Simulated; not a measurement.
## Electronic structure of Nb$_{2}$O$_{5}$ in real space

```
Nb O
1.0
    12.97442    0.00000    0.02143
     0.00000    3.84436    0.00000
    -0.05207    0.00000    4.02839
Nb O
4 10
Direct
  0.35305 0.50000 0.89182
  0.85305 0.00000 0.89182
  0.14464 0.00000 0.10737
  0.64464 0.50000 0.10737
  0.35541 0.50000 0.45607
  0.85541 0.00000 0.45607
  0.14555 0.00000 0.54521
  0.64555 0.50000 0.54521
  0.00279 0.00000 0.96653
  0.50279 0.50000 0.96653
  0.19129 0.50000 0.05472
  0.69129 0.00000 0.05472
  0.31837 0.00000 0.98218
  0.81837 0.50000 0.98218
```

Space group Cm; a point of a scan over the structure, not its minimum; a structure from a database of computed crystals, not necessarily the ambient phase; not relaxed (largest force 1.3 eV/Å); PAW files of the earlier set (soft_1).

The calculation used DFT PBE, scalar-relativistic, plane waves, PAW.

Core electrons are frozen (PAW), and the valence fields are smoothed inside the atomic spheres.

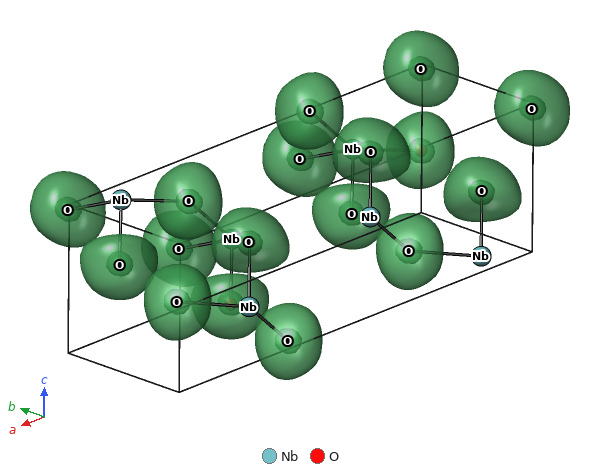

Figure 1. Isosurface of the ELF at 0.65 (green), seen at an oblique angle. Only the valence region is drawn (cores and ρ < 0.01 e/Å³ removed). Sticks mark near contacts.

### Describe the localisation domains.

The ELF exceeds this value in ten regions wrapped around O (the valence shell of each), counted in one cell of 14 atoms. Regions shared between cells count once. Along the contacts the grid gives the following. Nb–O (1.76 Å): the ELF peaks at about 0.75 in the valence shell of O, 0.5 Å from its nucleus, and drops to about 0.35 between the two atoms. Nb–O (1.92 Å): the ELF peaks at about 0.80 in the valence shell of O, 0.6 Å from its nucleus, and drops to about 0.25 between the two atoms: no shared electron pair shows on this line.

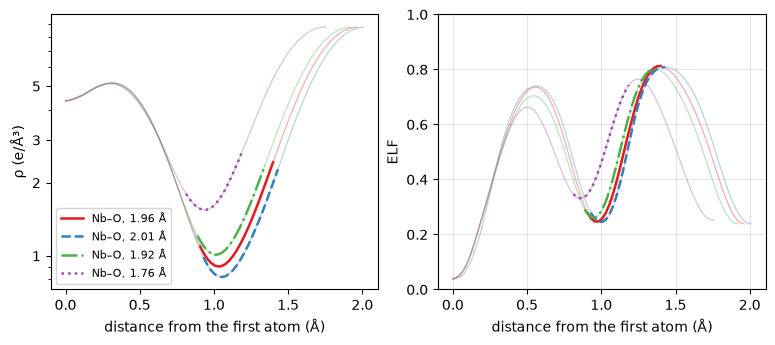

Figure 2. Valence charge density (pseudo) and electron localisation function along straight lines between neighbouring atoms. Thin, pale parts lie inside the atomic spheres.

### Compare the contacts.

Nb–O (1.96 Å): ρ is about 0.93 e/Å³ halfway; the ELF peaks at about 0.80 in the valence shell of O, 0.6 Å from its nucleus, and drops to about 0.25 between the two atoms: no shared electron pair shows on this line.
Nb–O (2.01 Å): ρ at the midpoint is about 0.84 e/Å³; the ELF peaks at about 0.80 in the valence shell of O, 0.6 Å from its nucleus, and drops to about 0.25 between the two atoms; no localised pair shows between them.
Nb–O (1.92 Å): ρ is about 1 e/Å³ halfway; the ELF peaks at about 0.80 in the valence shell of O, 0.6 Å from its nucleus, and drops to about 0.25 between the two atoms: no localised pair shows between them.
Nb–O (1.76 Å): ρ at the midpoint is about 1.6 e/Å³; the ELF peaks at about 0.75 in the valence shell of O, 0.5 Å from its nucleus, and drops to about 0.35 between the two atoms.

### Metal or insulator at this level of theory?

It is gapped, with a Kohn–Sham gap of 2.3 eV on the k-point mesh (the band edges may lie off the mesh, which would make the gap smaller).

The PBE single point behind this (7 atoms in its input) took 23 s of wall time on 4 threads of Arm Neoverse V2, with a peak memory of 0.81 GiB. The command was `dft run input.yaml --threads 4 --pin off --max-ram 8192MiB --backend cpu --events-out ev --progress --plain --runs-dir out`. The host was shared with other jobs. The program was a development build.
